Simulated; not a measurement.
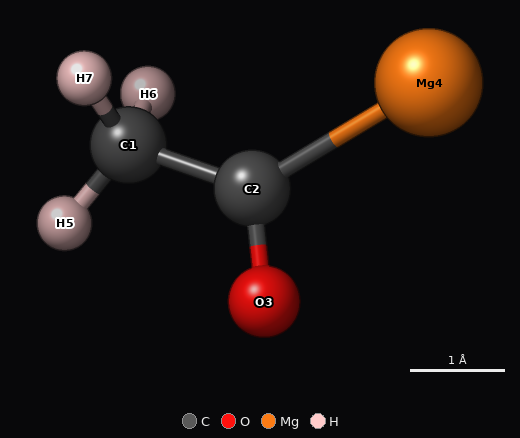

*The input geometry (ball-and-stick view, seen at a tilt; atoms are numbered from 1 in the order of the input). Sticks mark near contacts.*

## Single-point calculation of C2H3MgO (charge −1)

System: C2H3MgO, charge −1.
Method: RKS B3LYP-D4/def2-TZVPPD.

The geometry comes from this level: PBE0-D4/def2-TZVPD.

### Input file
```yaml
crystal:
  periodic: [false, false, false]
  atoms:
    - {symbol: C, position_ang: [0.565430, -0.261547, 1.309281]}
    - {symbol: C, position_ang: [-0.207373, 0.195003, 0.070228]}
    - {symbol: O, position_ang: [-1.164843, 0.940417, 0.267061]}
    - {symbol: Mg, position_ang: [0.050515, -0.233592, -2.182536]}
    - {symbol: H, position_ang: [0.147819, 0.148001, 2.240529]}
    - {symbol: H, position_ang: [1.615149, 0.038880, 1.203669]}
    - {symbol: H, position_ang: [0.563069, -1.357862, 1.345796]}
basis:
  gaussian: {orbitals: "def2-TZVPPD.json"}
total_charge: -1
hamiltonian: {xc: {name: B3LYP}, dispersion: d4}
```

Command:
```bash
dft run in.yaml --threads 2 --pin off --events-out ev --progress --plain --max-ram 4352MiB
```

### Log
```
Functional definition: B3LYP
  name "B3LYP"
  cite "Stephens, Devlin, Chabalowski & Frisch, J. Phys. Chem. 98, 11623 (1994) doi:10.1021/j100096a001"
  cite "Becke, Phys. Rev. A 38, 3098 (1988) doi:10.1103/PhysRevA.38.3098"
  cite "Lee, Yang & Parr, Phys. Rev. B 37, 785 (1988) doi:10.1103/PhysRevB.37.785"
  cite "Vosko, Wilk & Nusair, Can. J. Phys. 58, 1200 (1980) doi:10.1139/p80-159"
  parameter a0 = 0.2
  parameter ax = 0.72
  parameter ac = 0.81
  exchange = (1 - a0 - ax)*slater_x + ax*b88_x + a0*exact_x
  correlation = (1 - ac)*vwn_rpa_c + ac*lyp_c
1017 factors; their error is unknown
mean field evaluation 1: about -9614.3368 eV, gradient 3.0e1 eV
mean field evaluation 2: about -9613.4938 eV, gradient 3.4e1 eV
mean field evaluation 4: about -9616.3769 eV, gradient 1.8e0 eV
mean field evaluation 8: about -9616.4091 eV, gradient 4.9e-1 eV
mean field evaluation 16: about -9616.4094 eV, gradient 4.2e-5 eV
mean field -9616.40943879 eV, -353.3965286389 hartree, gradient 4.2e-5 eV, S^2 0.000000; 0 other end points of the search recorded, 0 dependent functions left out
reference -9616.40970210 eV, -353.3965383155 hartree; 18, 18 occupied and 182, 182 virtual orbitals, 1017 factors
Total energy: -9616.68168865 eV, -353.4065336369 hartree
```

### Key numbers

- outcome: converged
- total energy: −9616.6817 eV
- mean-field energy: −9616.4097 eV
- dispersion energy: −0.2720 eV
- SCF solution under orbital rotations: stable
- hardware: 2 threads of Arm Neoverse V1, 23 GiB of memory available, shared host
- wall time: 3.9 s (CPU time 7.4 s)
- peak memory: 0.42 GiB
